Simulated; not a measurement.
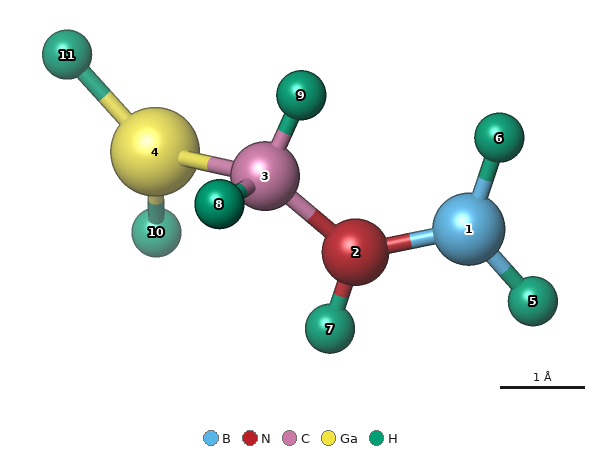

The input geometry (ball-and-stick view, seen at a tilt; atoms are numbered from 1 in the order of the input). Sticks mark near contacts.

# Single-point calculation, with input and output: CH7BGaN

System: CH7BGaN, multiplicity 3.
Method: UKS r2SCAN/def2-TZVPP.

The geometry comes from this level: PBE0-D4/def2-TZVP.

**Input file**
```yaml
crystal:
  periodic: [false, false, false]
  atoms:
    - {symbol: B, position_ang: [-0.644069, 1.806896, 0.627681]}
    - {symbol: N, position_ang: [0.274544, 0.799084, 0.396384]}
    - {symbol: C, position_ang: [0.038662, -0.630510, 0.452879]}
    - {symbol: Ga, position_ang: [0.413413, -1.611108, -1.235598]}
    - {symbol: H, position_ang: [-0.291008, 2.945278, 0.514140]}
    - {symbol: H, position_ang: [-1.766333, 1.510415, 0.928669]}
    - {symbol: H, position_ang: [1.211634, 1.051458, 0.121282]}
    - {symbol: H, position_ang: [0.623319, -1.094975, 1.259277]}
    - {symbol: H, position_ang: [-1.008962, -0.795191, 0.720193]}
    - {symbol: H, position_ang: [1.209583, -0.881653, -2.379365]}
    - {symbol: H, position_ang: [-0.060792, -3.099684, -1.405531]}
basis:
  gaussian: {orbitals: def2-TZVPP}
magnetization: {spin_polarized: true, initial_magnetization: 2}
hamiltonian: {xc: {name: r2SCAN}}
```

Hardware: 4 threads of Arm Neoverse V2, 23 GiB of memory available, shared host.

Command:
```bash
dft run in.yaml --threads 4 --pin off --events-out ev --progress --plain --max-ram 10444MiB
```

**Output**
```
Functional definition: r2SCAN
  name "r2SCAN"
  cite "Furness, Kaplan, Ning, Perdew & Sun, J. Phys. Chem. Lett. 11, 8208 (2020) doi:10.1021/acs.jpclett.0c02405"
  cite "Furness, Kaplan, Ning, Perdew & Sun, J. Phys. Chem. Lett. 11, 9248 (2020) doi:10.1021/acs.jpclett.0c03077"
  parent r2scan
  parameter k0 = 0.174
  parameter k1 = 0.065
  parameter a1 = 4.9479
  exchange = r2scan_x(k0 = k0, k1 = k1, a1 = a1)
  correlation = r2scan_c
1285 factors; their error is unknown
mean field evaluation 1: about -55666.5564 eV, gradient 6.1e1 eV
mean field evaluation 2: about -55325.2226 eV, gradient 1.9e2 eV
mean field evaluation 4: about -55686.0399 eV, gradient 2.7e1 eV
mean field evaluation 8: about -55690.5549 eV, gradient 1.4e0 eV
mean field evaluation 16: about -55690.5502 eV, gradient 2.6e-2 eV
mean field evaluation 32: about -55690.5502 eV, gradient 2.2e-5 eV
mean field -55690.55015902 eV, -2046.5899699334 hartree, gradient 2.2e-5 eV, S^2 2.007444; 5 other end points of the search recorded, 0 dependent functions left out
reference -55690.55017824 eV, -2046.5899706397 hartree; 29, 27 occupied and 210, 212 virtual orbitals, 1285 factors
Total energy: -55690.55017824 eV, -2046.5899706397 hartree
```

**Key numbers**

| quantity | value |
| --- | --- |
| outcome | converged |
| total energy | −55690.5502 eV |
| ⟨S²⟩ | 2.007 |
| SCF solution under orbital rotations | stable |
| wall time | 20 s (CPU time 72 s) |
| peak memory | 0.5 GiB |
